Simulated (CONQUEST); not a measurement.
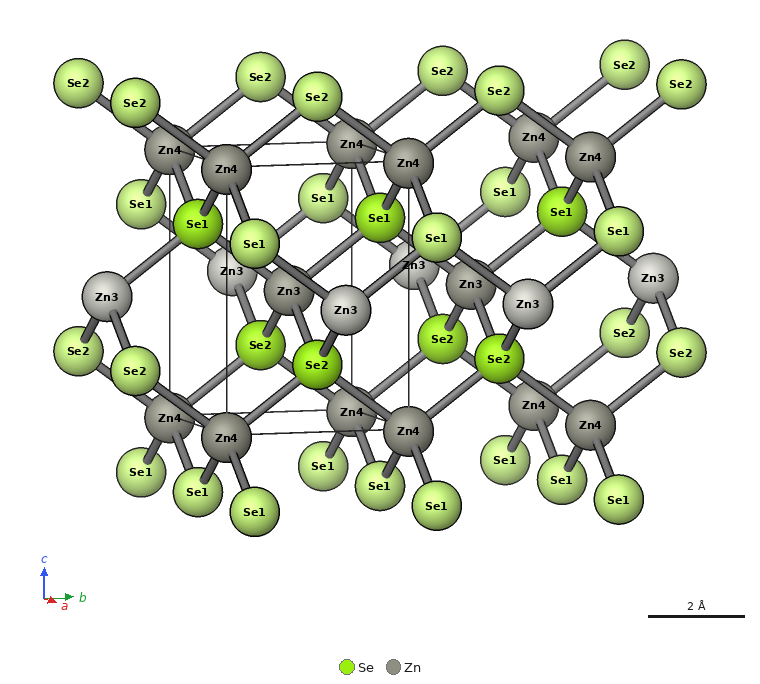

Figure 1. The structure as given in the input (ball-and-stick view of the cell of the calculation, repeated 1 × 2 × 1, seen slightly off an axis; neighbours outside the cell are drawn fainter; atoms are numbered from 1 in the order of the input). Near neighbours in the crystal (not all of them lie inside the picture): Se has 4 Zn at 2.42 to 2.49 Å; Zn has 4 Se at 2.42 to 2.49 Å.

# Run report: ZnSe, single-point calculation

- system: ZnSe (4 atoms in the cell)
- method: Kohn-Sham DFT of a periodic cell, PBE, PseudoDojo NC PBE, no spin polarisation (CONQUEST 1.3)

The structure derives from an entry of the Crystallography Open Database. It belongs to a series of runs on one base structure; here: atoms moved at random by about 0.05 A.

Input:
```
IO.Title ZnSe
IO.Coordinates coords.dat
IO.FractionalAtomicCoords T
IO.Iprint 2
IO.Iprint_init 1
General.NumberOfSpecies 2
General.PseudopotentialType hamann
AtomMove.TypeOfRun static
AtomMove.FullStress T
Grid.GridCutoff 300
DM.SolutionMethod diagon
Diag.MPMesh T
Diag.GammaCentred T
Diag.MPMeshX 7
Diag.MPMeshY 7
Diag.MPMeshZ 5
Diag.kT 0.00183747
minE.SCTolerance 1e-6
SC.MaxIters 100
IO.AtomChargeOutput T
%block ChemicalSpeciesLabel
1 78.960 Se
2 65.390 Zn
%endblock
```

Machine: 1 thread of Intel Xeon (Sapphire Rapids), 16 GiB of memory available, shared host.

Launch command:
```bash
Conquest
```

Output:
```
Simulation cell dimensions:     7.5733 a0 x     7.5733 a0 x    10.7102 a0

      Atomic coordinates (a0)
         Atom         X         Y         Z  Species
            1    3.7837    7.5612    8.0415        1
            2    7.5704    3.7746    2.6864        1
            3    3.7786    3.7845    5.2595        2
            4    7.5653    7.5712   10.6146        2

         Monkhorst-Pack mesh:   7 x   7 x   5 gamma-centred
        This calculation includes non-local pseudopotentials,
         with a maximum core radius of      6.36632333

    Job title: ZnSe
    Job to be run: static calculation

    Ground state search:
      Support functions represented with PAO basis
      1:1 PAO to SF mapping
      Non-spin-polarised electrons
      Solving for the K matrix using diagonalisation
      Using Fermi-Dirac smearing

    Integration grid size:     60 x   60 x   96

    Integration grid spacing:  0.126 a0 x 0.126 a0 x 0.112 a0

    Number of species:  2
    --------------------------------------------------------
    |   #  mass (au)  Charge (e)  SF Rad (a0)  NSF  Label  |
    --------------------------------------------------------
    |   1     78.960      16.000        6.563   18  Se     |
    |   2     65.390      20.000        6.437   19  Zn     |
    --------------------------------------------------------
          SCF tolerance:                 0.00000100
          SCF iterations:               100

    The functional used will be GGA PBE96

           radial cut-off to be used is taken to be max PAO cut-off radius for this species:    6.366323

           greatest ang. mom. for making density from PAOs:  2

           radial cut-off to be used is taken to be max PAO cut-off radius for this species:    6.252882

           greatest ang. mom. for making density from PAOs:  2
    Minimum blocs/proc is     5400. Maximum blocs/proc is     5400
    set_atom_dens: In set_atomic_density, electrons :      72.000000000000
 matrix_size & matrix_size_padH =           74          74

    Screened ion int: energy:    -545.157061981975 Ha

    new_SC_potl: Starting.  Tolerance:  0.10000E-05

    PulayMixSC: Starting Pulay mixing, A_up =  0.500 A_dn =  0.500
    PulayMixSC: Spin non-polarised calculation.
          Harris-Foulkes Energy            :      -660.628518180048786 Ha
          (TS=0 as O(N) or entropic contribution is negligible)
          DFT Total Energy                 :      -660.566784132348403 Ha
          Total number of electrons        :        72.000000000002373
    PulayMixSC: Pulay iteration     1 residual:              0.14020E-02
          Harris-Foulkes Energy            :      -660.601299969872571 Ha
          (TS=0 as O(N) or entropic contribution is negligible)
          DFT Total Energy                 :      -660.599843450363323 Ha
          Total number of electrons        :        72.000021796910275
    PulayMixSC: Pulay iteration     2 residual:              0.54312E-03
          Harris-Foulkes Energy            :      -660.600570233650615 Ha
          (TS=0 as O(N) or entropic contribution is negligible)
          DFT Total Energy                 :      -660.600483746481132 Ha
          Total number of electrons        :        72.000032151725691
    PulayMixSC: Pulay iteration     3 residual:              0.26047E-03
          Harris-Foulkes Energy            :      -660.600502857968763 Ha
          (TS=0 as O(N) or entropic contribution is negligible)
          DFT Total Energy                 :      -660.600501213396910 Ha
          Total number of electrons        :        72.000044368634363
    PulayMixSC: Pulay iteration     4 residual:              0.15668E-04
          Harris-Foulkes Energy            :      -660.600501636914032 Ha
          (TS=0 as O(N) or entropic contribution is negligible)
          DFT Total Energy                 :      -660.600501512448659 Ha
          Total number of electrons        :        72.000044477184105
    PulayMixSC: Pulay iteration     5 residual:              0.62362E-05
          Harris-Foulkes Energy            :      -660.600501531506893 Ha
          (TS=0 as O(N) or entropic contribution is negligible)
          DFT Total Energy                 :      -660.600501529010103 Ha
          Total number of electrons        :        72.000044643454643
    PulayMixSC: Pulay iteration     6 residual:              0.39352E-06
    PulayMixSC: Reached SCF tolerance of  0.39352E-06 after      6 iterations
      | Number of electrons      =        72.000045
      |* band energy as 2Tr[K.H] =      -109.096076819411763 Ha
      |  screened ion-ion energy =      -545.157061981975289 Ha
      |  Ha correction           =         2.357368454945078 Ha
      |  XC correction           =        -8.704739424452702 Ha
      |* Harris-Foulkes energy   =      -660.600501531506893 Ha
      |* DFT total energy        =      -660.600501529010103 Ha
      |  estimated accuracy      =        -0.000000002496790 Ha

    force: Forces on atoms (Ha/a0)
    force:  Atom   X              Y              Z
    force:     1  -0.0004001168   0.0005601859  -0.0068646436
    force:     2  -0.0004001168   0.0005601859  -0.0068646436
    force:     3   0.0004258283  -0.0005343909   0.0068118059
    force:     4   0.0004258283  -0.0005343909   0.0068118059

    force: Maximum force :        0.00686464(Ha/a0) on atom         1 in z direction
    force: Force Residual:        0.00687258 Ha/a0
    force: Total stress:         -5.81585189    -0.00036718    -0.06815613 GPa
                            -0.00036718    -2.89813606    -0.11281583
                            -0.06815613    -0.11281583    -4.21111881
    force: Average pressure:      4.30836892 GPa

    force: Finished force
    get_E_and_F: Change in energy during last step of electronic optimisation:  0.10541E-06

    BIBLIOGRAPHY: Please consider citing the following references in the conquest.bib file

    CONQUEST:         Bowler2002pt, Miyazaki2004, Nakata2020
    Basis:            Bowler2019
    DM:               Bowler:2006xr
    Pseudopotentials: Hamann2013, Bowler2019
    XC functional:    Perdew1996
```

File coords.dat:
```
    7.5732633803     0.0000000000     0.0000000000
    0.0000000000     7.5732633803     0.0000000000
    0.0000000000     0.0000000000    10.7102117839
4
  0.4996155000   0.9984055000   0.7508235000 1 T T T
  0.9996155000   0.4984055000   0.2508235000 1 T T T
  0.4989445000   0.4997225000   0.4910765000 2 T T T
  0.9989445000   0.9997225000   0.9910765000 2 T T T
```

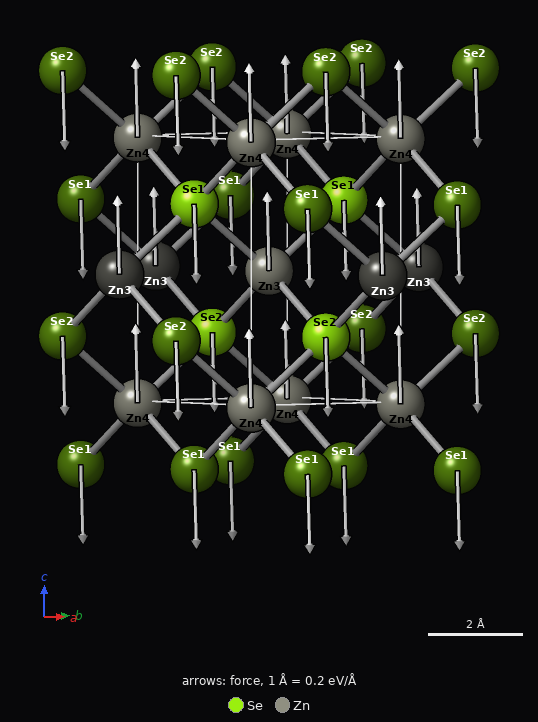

Figure 2. Forces on the atoms as white arrows (ball-and-stick view of the cell of the calculation, seen at an oblique angle; neighbours outside the cell are drawn fainter; atoms are numbered from 1 in the order of the input). The largest act on Se1, Se2 (0.35 eV/Å); Zn3, Zn4 (0.35 eV/Å). The geometry is not a stationary point of this energy.

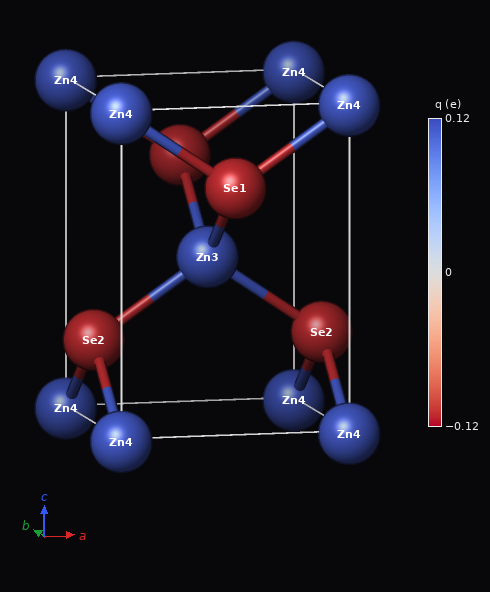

Figure 3. Mulliken charges, as the colour of each atom (ball-and-stick view of the cell of the calculation, seen slightly off an axis; atoms are numbered from 1 in the order of the input). By element: Se −0.11 and Zn +0.11 e.

Key numbers:

```csv
quantity,value
outcome,converged
space group (tolerance 0.01 Å),Cm (8)
electrons treated,72
free energy,−17975.8554 eV
Fermi energy,−4.004 eV
gap on the k-point mesh,1.43 eV
pressure,4.31 GPa
largest force (length of the vector),0.355 eV/Å
wall time,2 min
peak memory,1.7 GiB
```
